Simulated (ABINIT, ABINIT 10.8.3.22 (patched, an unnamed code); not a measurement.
**BN (P6_3/mmc): changed settings of a GW run in ABINIT**

Aim: change inputs of a GW run on BN (P6_3/mmc) and see what moves.

Main program and level: ABINIT 10.8.3.22 (patched build); PBE and many-body steps on it, plane waves.

The database entry behind the starting cell differs from later determinations by our own check (about 0.3 % short, minor phase), so it need not match the best structure at ambient conditions.

## Step 1: Starting point

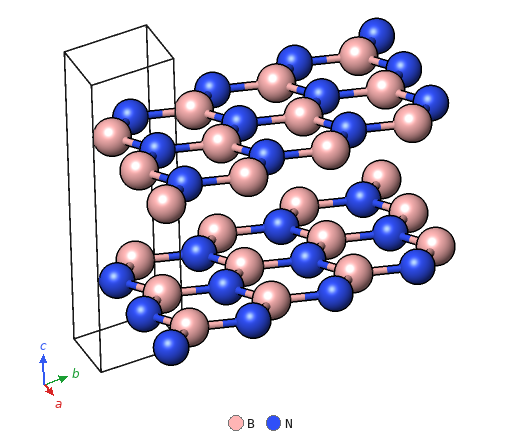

Start, viewed slightly off an axis; boron pink, nitrogen blue. 3×4×1 cells are drawn.

The cell and positions come from the Crystallography Open Database and are kept as given unless a step says otherwise.

## Step 2: Screening, 3×3×2 mesh, 31 bands, screening to 114.3 eV

This step: ABINIT 10.8.3.22 (patched build); RPA screening on PBE, plane waves, norm-conserving pseudopotentials.

The RPA dielectric matrix is built and inverted for each q.

run.abi

```
acell 3*1.0 Angstrom
rprim 
  2.498240000029 -0.000000000007 0.000000000000
  -1.249120000009 2.163539304779 0.000000000000
  0.000000000000 0.000000000000 6.635700000000
ntypat 2
znucl 5 7
natom 4
typat 1 1 2 2
xred 
  0.333333333333 0.666666666667 0.250000000000
  0.666666666667 0.333333333333 0.750000000000
  0.333333333333 0.666666666667 0.750000000000
  0.666666666667 0.333333333333 0.250000000000
pp_dirpath "pseudos"
pseudos "B.upf, N.upf"
ecut 36
ngkpt 3 3 2
nshiftk 1
shiftk 0 0 0
kptopt 1
chksymbreak 0
istwfk *1
occopt 1
irdwfk 1
optdriver 3
nband 31
ecuteps 4.2
inclvkb 2
awtr 1
symchi 1
indata_prefix "in"
outdata_prefix "out"
tmpdata_prefix "tmp"
```

Command:

```console
abinit run.abi > log
```

The program printed:

```text
.Version 10.8.3.22 of ABINIT. v10.8.2 released Aug 2026.

 Symmetries : space group P6_3/m m c (#194); Bravais hP (primitive hexag.)
[... echo of the input left out ...]
== DATASET  1 ==================================================================
-   mpi_nproc: 1, omp_nthreads: -1 (-1 if OMP is not activated)

--- !DatasetInfo
iteration_state: {dtset: 1, }
dimensions: {natom: 4, nkpt: 6, mband: 31, nsppol: 1, nspinor: 1, nspden: 1, mpw: 2505, }
cutoff_energies: {ecut:  36.0, pawecutdg:  -1.0, }
electrons: {nelect:   1.60000000E+01, charge:   0.00000000E+00, occopt:   1.00000000E+00, tsmear:   1.00000000E-02, }

 SCREENING: Calculation of the susceptibility and dielectric matrices

 Based on a program developped by R.W. Godby, V. Olevano, G. Onida, and L. Reining.
 Incorporated in ABINIT by V. Olevano, G.-M. Rignanese, and M. Torrent.
.Using double precision arithmetic ; gwpc =  8

[... cell and pseudopotentials left out ...]
--------------------------------------------------------------------------------

 ==== K-mesh for the wavefunctions ====
 Number of points in the irreducible wedge :     6
[... list of points left out ...]
 Together with 24 symmetry operations and time-reversal symmetry
 yields    18 points in the full Brillouin Zone.

 ==== Q-mesh for the screening function ====
 Number of points in the irreducible wedge :     6
[... list of points left out ...]
 Together with 24 symmetry operations and time-reversal symmetry
 yields    18 points in the full Brillouin Zone.

 setmesh: FFT mesh size selected  =    18x   18x   48
          total number of points  =        15552

 vcoul_init : cutoff-mode = AUXILIARY_FUNCTION
 q-points for optical limit:   1
     1)      0.000010    0.000020    0.000030

- screening: taking advantage of time-reversal symmetry
- Maximum band index for partially occupied states nbvw = 8
- Remaining bands to be divided among processors   nbcw = 23
- Number of bands treated by each node ~23

 Number of electrons calculated from density =   16.0000; Expected =   16.0000
 average of density, n =  0.066106
 r_s =    1.5342
 omega_plasma =   24.8013 [eV]

 calculating chi0 at frequencies [eV] :
  1    0.000000E+00    0.000000E+00
  2    0.000000E+00    2.480130E+01

--------------------------------------------------------------------------------
  q-point number  1        q = ( 0.000000, 0.000000, 0.000000) [r.l.u.]
--------------------------------------------------------------------------------
[... chi0 elements left out ...]
 For q-point:  0.000010 0.000020 0.000030
  dielectric constant =   4.7543
  dielectric constant without local fields =   5.0694

  Average fulfillment of the sum rule on Im[epsilon] for q-point    1 :     53.10  [%]
[... wings left out ...]
  q-point number  2        q = ( 0.333333, 0.000000, 0.000000) [r.l.u.]
--------------------------------------------------------------------------------
[... chi0 elements left out ...]
  Average fulfillment of the sum rule on Im[epsilon] for q-point    2 :     55.89  [%]

 [... 4 further q-points ...]
```

Wall time 3.7 s (1 MPI rank of Arm Neoverse V2, shared host); peak memory 0.11 GiB.

Numbers from this step:

```
ε∞ with local fields, on this mesh, along the program's q direction : 4.754
the same without local fields                                       : 5.069
plasma frequency                                                    : 24.80 eV
plane waves in the screening matrix                                 : 95
```

Local fields lower ε∞ by 6 %. On a Γ-centred mesh this coarse the value itself is usually too large, while a short band sum pulls it down.

## Step 3: Base

The self-energy is evaluated for the states that the input lists, and the levels follow from it, in one-shot runs by the linearised quasiparticle equation.

This step: G0W0 on PBE, plane waves, norm-conserving pseudopotentials.

Edit run.abi of step 2 so:

```diff
@@ -25,8 +25,17 @@
 irdwfk 1
-optdriver 3
+optdriver 4
 nband 31
+gwcalctyp 0
+ecutsigx 36
+symsigma 1
+nkptgw 2
+kptgw 
+  0.3333333333 0.3333333333 0.5000000000
+  0.0000000000 0.0000000000 0.0000000000
+bdgw 
+  7 10
+  7 10
 ecuteps 4.2
-inclvkb 2
-awtr 1
-symchi 1
+irdscr 1
+ppmodel 1
 indata_prefix "in"
```

Command:

```console
abinit run.abi > log
```

The program printed:

```text
.Version 10.8.3.22 of ABINIT. v10.8.2 released Aug 2026.

 Symmetries : space group P6_3/m m c (#194); Bravais hP (primitive hexag.)
[... echo of the input left out ...]
== DATASET  1 ==================================================================
-   mpi_nproc: 1, omp_nthreads: -1 (-1 if OMP is not activated)

--- !DatasetInfo
iteration_state: {dtset: 1, }
dimensions: {natom: 4, nkpt: 6, mband: 31, nsppol: 1, nspinor: 1, nspden: 1, mpw: 2505, }
cutoff_energies: {ecut:  36.0, pawecutdg:  -1.0, }
electrons: {nelect:   1.60000000E+01, charge:   0.00000000E+00, occopt:   1.00000000E+00, tsmear:   1.00000000E-02, }

 SIGMA: Calculation of the GW corrections

 Based on a program developped by R.W. Godby, V. Olevano, G. Onida, and L. Reining.
 Incorporated in ABINIT by V. Olevano, G.-M. Rignanese, and M. Torrent.
.Using double precision arithmetic ; gwpc =  8

[... cell and pseudopotentials left out ...]
--------------------------------------------------------------------------------

 ==== K-mesh for the wavefunctions ====
 Number of points in the irreducible wedge :     6
[... list of points left out ...]
 Together with 24 symmetry operations and time-reversal symmetry
 yields    18 points in the full Brillouin Zone.

 ==== Q-mesh for screening function ====
 Number of points in the irreducible wedge :     6
[... list of points left out ...]
 Together with 24 symmetry operations and time-reversal symmetry
 yields    18 points in the full Brillouin Zone.

 vcoul_init : cutoff-mode = AUXILIARY_FUNCTION
 q-points for optical limit:   1
     1)      0.000010    0.000020    0.000030
 setmesh: FFT mesh size selected  =    24x   24x   72
          total number of points  =        41472

 Number of electrons calculated from density =   16.0000; Expected =   16.0000
 average of density, n =  0.066106
 r_s =    1.5342
 omega_plasma =   24.8013 [eV]

 === KS Band Gaps ===
  >>>> For spin  1
   Minimum direct gap =   4.6865 [eV], located at k-point      :   0.3333  0.3333  0.5000
   Fundamental gap    =   4.6865 [eV], Top of valence bands at :   0.3333  0.3333  0.5000
                                       Bottom of conduction at :   0.3333  0.3333  0.5000
 SIGMA fundamental parameters:
 PLASMON POLE MODEL  1
 number of plane-waves for SigmaX                 2481
 number of plane-waves for SigmaC and W             95
 number of plane-waves for wavefunctions          2481
 number of bands                                    31
 number of independent spin polarizations            1
 number of spinorial components                      1
 number of k-points in IBZ                           6
 number of q-points in IBZ                           6
 number of symmetry operations                      24
 number of k-points in BZ                           18
 number of q-points in BZ                           18
 number of frequencies for dSigma/dE                 9
 frequency step for dSigma/dE [eV]                0.25
 number of omega for Sigma on real axis              0
 max omega for Sigma on real axis  [eV]           0.00
 zcut for avoiding poles [eV]                     0.10

 EPSILON^-1 parameters (SCR file):
 dimension of the eps^-1 matrix on file             95
 dimension of the eps^-1 matrix used                95
 number of plane-waves for wavefunctions          2481
 number of bands                                    31
 number of q-points in IBZ                           6
 number of frequencies                               2
 number of real frequencies                          1
 number of imag frequencies                          1

 matrix elements of self-energy operator (all in [eV])

 Perturbative Calculation

--- !SelfEnergy_ee
iteration_state: {dtset: 1, }
kpoint     : [   0.333,    0.333,    0.500, ]
spin       : 1
KS_gap     :    4.686
QP_gap     :    6.270
Delta_QP_KS:    1.583
data: !SigmaeeData |
     Band     E0 <VxcDFT>   SigX SigC(E0)      Z dSigC/dE  Sig(E)    E-E0       E
        7   2.846 -16.653 -19.445   3.019   0.818  -0.222 -16.467   0.186   3.032
        8   2.846 -16.653 -19.445   3.019   0.818  -0.222 -16.467   0.186   3.032
        9   7.533 -10.898  -5.334  -3.470   0.845  -0.183  -9.128   1.769   9.302
       10   7.533 -10.898  -5.334  -3.470   0.845  -0.183  -9.128   1.769   9.302

--- !SelfEnergy_ee
iteration_state: {dtset: 1, }
kpoint     : [   0.000,    0.000,    0.000, ]
spin       : 1
KS_gap     :    6.597
QP_gap     :    7.444
Delta_QP_KS:    0.847
data: !SigmaeeData |
     Band     E0 <VxcDFT>   SigX SigC(E0)      Z dSigC/dE  Sig(E)    E-E0       E
        7   1.549 -18.475 -22.332   3.848   0.823  -0.215 -18.482  -0.007   1.542
        8   1.549 -18.475 -22.332   3.848   0.823  -0.215 -18.482  -0.007   1.542
        9   8.146  -8.633  -4.490  -3.173   0.866  -0.155  -7.793   0.840   8.986
       10  13.178 -13.714  -7.123  -3.831   0.813  -0.230 -11.470   2.245  15.423

== END DATASET(S) ==============================================================
================================================================================

 -outvars: echo values of variables after computation  --------
           etotal      0.0000000000E+00
            nband          31
             nkpt           6
          spgroup         194
 [... the other variables as echoed above ...]

 Calculation completed.
```

The job ended after 2.6 s (1 MPI rank; peak memory 0.12 GiB).

Numbers from this step:

```
G0W0 gap on the points computed              : 5.954 eV
starting gap on the mesh                     : 4.687 eV
k of the valence top                         : 0.3333, 0.3333, 0.5
k of the conduction bottom                   : 0, 0, 0
Z at the valence top                         : 0.818
Z at the conduction bottom                   : 0.866
least direct G0W0 gap on the computed points : 6.27 eV
```

The gap on the mesh goes from 4.69 eV to 5.95 eV, a correction of +1.27 eV.

## Step 4: Exchange cutoff

Edit run.abi of step 3 so:

```diff
@@ -28,3 +28,3 @@
 gwcalctyp 0
-ecutsigx 36
+ecutsigx 10.8
 symsigma 1
```

Command:

```console
abinit run.abi > log
```

The program printed:

```text
.Version 10.8.3.22 of ABINIT. v10.8.2 released Aug 2026.

 Symmetries : space group P6_3/m m c (#194); Bravais hP (primitive hexag.)
[... echo of the input left out ...]
== DATASET  1 ==================================================================
-   mpi_nproc: 1, omp_nthreads: -1 (-1 if OMP is not activated)

--- !DatasetInfo
iteration_state: {dtset: 1, }
dimensions: {natom: 4, nkpt: 6, mband: 31, nsppol: 1, nspinor: 1, nspden: 1, mpw: 2505, }
cutoff_energies: {ecut:  36.0, pawecutdg:  -1.0, }
electrons: {nelect:   1.60000000E+01, charge:   0.00000000E+00, occopt:   1.00000000E+00, tsmear:   1.00000000E-02, }

 SIGMA: Calculation of the GW corrections

 Based on a program developped by R.W. Godby, V. Olevano, G. Onida, and L. Reining.
 Incorporated in ABINIT by V. Olevano, G.-M. Rignanese, and M. Torrent.
.Using double precision arithmetic ; gwpc =  8

[... cell and pseudopotentials left out ...]
--------------------------------------------------------------------------------

 ==== K-mesh for the wavefunctions ====
 Number of points in the irreducible wedge :     6
[... list of points left out ...]
 Together with 24 symmetry operations and time-reversal symmetry
 yields    18 points in the full Brillouin Zone.

 ==== Q-mesh for screening function ====
 Number of points in the irreducible wedge :     6
[... list of points left out ...]
 Together with 24 symmetry operations and time-reversal symmetry
 yields    18 points in the full Brillouin Zone.

 vcoul_init : cutoff-mode = AUXILIARY_FUNCTION
 q-points for optical limit:   1
     1)      0.000010    0.000020    0.000030
 setmesh: FFT mesh size selected  =    18x   18x   54
          total number of points  =        17496

 Number of electrons calculated from density =   16.0000; Expected =   16.0000
[...]
number of omega for Sigma on real axis              0
 max omega for Sigma on real axis  [eV]           0.00
 zcut for avoiding poles [eV]                     0.10

 EPSILON^-1 parameters (SCR file):
 dimension of the eps^-1 matrix on file             95
 dimension of the eps^-1 matrix used                95
 number of plane-waves for wavefunctions          2481
 number of bands                                    31
 number of q-points in IBZ                           6
 number of frequencies                               2
 number of real frequencies                          1
 number of imag frequencies                          1

 matrix elements of self-energy operator (all in [eV])

 Perturbative Calculation

--- !SelfEnergy_ee
iteration_state: {dtset: 1, }
kpoint     : [   0.333,    0.333,    0.500, ]
spin       : 1
KS_gap     :    4.686
QP_gap     :    6.153
Delta_QP_KS:    1.466
data: !SigmaeeData |
     Band     E0 <VxcDFT>   SigX SigC(E0)      Z dSigC/dE  Sig(E)    E-E0       E
        7   2.846 -16.653 -19.293   3.019   0.818  -0.222 -16.343   0.311   3.157
        8   2.846 -16.653 -19.293   3.019   0.818  -0.222 -16.343   0.311   3.157
        9   7.533 -10.898  -5.325  -3.470   0.845  -0.183  -9.121   1.777   9.310
[...]
--- !SelfEnergy_ee
iteration_state: {dtset: 1, }
kpoint     : [   0.000,    0.000,    0.000, ]
spin       : 1
KS_gap     :    6.597
QP_gap     :    7.329
Delta_QP_KS:    0.733
data: !SigmaeeData |
     Band     E0 <VxcDFT>   SigX SigC(E0)      Z dSigC/dE  Sig(E)    E-E0       E
[...]
9   8.146  -8.633  -4.478  -3.173   0.866  -0.155  -7.783   0.850   8.996
       10  13.178 -13.714  -6.949  -3.831   0.813  -0.230 -11.328   2.386  15.564

== END DATASET(S) ==============================================================
================================================================================

 -outvars: echo values of variables after computation  --------
           etotal      0.0000000000E+00
            nband          31
             nkpt           6
          spgroup         194
 [... the other variables as echoed above ...]

 Calculation completed.
```

The job ended after 2.4 s (1 MPI rank; peak memory 0.11 GiB).

Numbers from this step:

```yaml
g0w0_gap_on_the_points_computed: 5.839 eV
starting_gap_on_the_mesh: 4.687 eV
k_of_the_valence_top: 0.3333, 0.3333, 0.5
k_of_the_conduction_bottom: 0, 0, 0
z_at_the_valence_top: 0.818
z_at_the_conduction_bottom: 0.866
least_direct_g0w0_gap_on_the_computed_points: 6.153 eV
```

## Step 5: Unknown plasmon-pole model

Edit run.abi of step 4 so:

```diff
@@ -28,3 +28,3 @@
 gwcalctyp 0
-ecutsigx 10.8
+ecutsigx 36
 symsigma 1
@@ -39,3 +39,3 @@
 irdscr 1
-ppmodel 1
+ppmodel 7
 indata_prefix "in"
```

Command:

```console
abinit run.abi > log
```

The program printed:

```text
.Version 10.8.3.22 of ABINIT. v10.8.2 released Aug 2026.

 Symmetries : space group P6_3/m m c (#194); Bravais hP (primitive hexag.)
================================================================================
 Values of the parameters that define the memory need of the present run
     intxc =       0    ionmov =       0      iscf =       7    lmnmax =       4
     lnmax =       4     mgfft =      72  mpssoang =       2    mqgrid =    3387
     natom =       4  nloc_mem =       1    nspden =       1   nspinor =       1
    nsppol =       1      nsym =      24    n1xccc =    2501    ntypat =       2
    occopt =       1   xclevel =       2
-    mband =          31        mffmem =           1         mkmem =           6
       mpw =        2505          nfft =       52488          nkpt =           6
================================================================================
  Rough estimation (10% accuracy) of disk space for files :
================================================================================

--------------------------------------------------------------------------------
------------- Echo of variables that govern the present computation ------------
--------------------------------------------------------------------------------
 -outvars: echo values of preprocessed input variables --------
            acell      1.8897261259E+00  1.8897261259E+00  1.8897261259E+00 Bohr

             bdgw           7      10       7      10
      chksymbreak           0
             ecut      3.60000000E+01 Hartree
          ecuteps      4.20000000E+00 Hartree
         ecutsigx      3.60000000E+01 Hartree
          ecutwfn      3.60000000E+01 Hartree
-          fftalg         112
           irdscr           1
           irdwfk           1

[...]
nproj     2     2
  pspatm : epsatm=    3.38844616
         --- l  ekb(1:nproj) -->
[...]
pspatm: atomic psp has been read  and splines computed

- N Generated using ONCVPSP code by D. R. Hamann
-  7.00000   5.00000  171031                  znucl, zion, pspdat
12 -101130 1 -1 1058                          pspcod,pspxc,lmax,lloc,mmax
     nproj     2     2
  pspatm : epsatm=    5.20977870
         --- l  ekb(1:nproj) -->
             0    7.494509    0.636305
             1   -4.293905   -1.006988
 pspatm: atomic psp has been read  and splines computed

   2.75143196E+02                                ecore*ucvol(ha*bohr**3)
--------------------------------------------------------------------------------

 ==== K-mesh for the wavefunctions ====
 Number of points in the irreducible wedge :     6
 Reduced coordinates and weights :

     1)     0.00000000E+00  0.00000000E+00  0.00000000E+00       0.05556
     2)     3.33333333E-01  0.00000000E+00  0.00000000E+00       0.33333
     3)     3.33333333E-01  3.33333333E-01  0.00000000E+00       0.11111
[...]
Together with 24 symmetry operations and time-reversal symmetry
 yields    18 points in the full Brillouin Zone.

 ==== Q-mesh for screening function ====
 Number of points in the irreducible wedge :     6
 Reduced coordinates and weights :

[...]
5)     3.33333333E-01  0.00000000E+00  5.00000000E-01       0.33333
     6)     3.33333333E-01  3.33333333E-01  5.00000000E-01       0.11111

 Together with 24 symmetry operations and time-reversal symmetry
 yields    18 points in the full Brillouin Zone.

 vcoul_init : cutoff-mode = AUXILIARY_FUNCTION
 q-points for optical limit:   1
     1)      0.000010    0.000020    0.000030
 setmesh: FFT mesh size selected  =    24x   24x   72
          total number of points  =        41472

 Number of electrons calculated from density =   16.0000; Expected =   16.0000
 average of density, n =  0.066106
 r_s =    1.5342
 omega_plasma =   24.8013 [eV]

--- !BUG
message: |
    Wrong ppm%model: 7

  Action: contact ABINIT group (please attach the output of `abinit -b`)

--- from the log ---
Wrong ppm%model: 7
```

It took 1.6 s on 1 MPI rank; peak memory 0.11 GiB.

The run stopped with an error after 1.6 s.

The program's words: Wrong ppm%model: 7

The fault put into this input: unknown plasmon-pole model.

## Step 6: Side by side

Times are wall times on 1 MPI rank of Arm Neoverse V2, shared host, good to a factor of about two. A run's time includes the screening step that it read.

```tsv
run	mesh	bands	screening cutoff (eV)	DFT gap (eV)	gap on the mesh (eV)	direct (eV)	ε∞ used	time
base	3×3×2	31	114.3	4.687	5.954	6.270	4.75	6.3 s
exchange cutoff	3×3×2	31	114.3	4.687	5.839	6.153	4.75	6.2 s
```

## Step 7: What came out

```json
{
  "base": "5.954 eV",
  "exchange cutoff": "5.839 eV",
  "known limits": "not at the basis limit; coarse k mesh"
}
```

In words: Exchange cutoff: −0.115 eV against base (keys changed: ecutsigx). Bands and cutoff are finite, so the gap is not at the basis limit. The miss can reach some tenths of an eV and take either sign; the mesh is an error of its own. In the G0W0 runs levels were corrected at 2 k points alone, so a gap called «on the mesh» is the least over those, and an edge elsewhere would be missed. A denser mesh or path gives a starting gap of 4.30 eV: the GW mesh misses a band edge, so its gaps are not the fundamental one. The 3×3×2 mesh is coarse for this cell, which bears on the long-range parts of exchange and screening.

[Paths, hosts, dates, memory and timing lines, banners, echoed tables and standing remarks are left out of the program output.]

[Logs are printed without paths, hosts, clocks, repeated set-up lines and the standing remarks that a program may print on its own settings, such as how far it seeks lower states.]

[Runs of the session that timed out or met a known fault of the program may be left out.]

[Hosts, paths, dates, database ids (printed as entryN), source tags and the programs' standing remarks are cut or masked in the printed files.]

[G0W0 gaps are taken among the corrected bands and points alone; a level outside them can change the order at an edge.]

[Where the unnamed code stands beside ABINIT at settings called matched, ABINIT's density can come from a denser mesh and the files from another edition; pairs whose starting gaps differed by over 0.03 eV were left out, so agreement reads better than it is.]
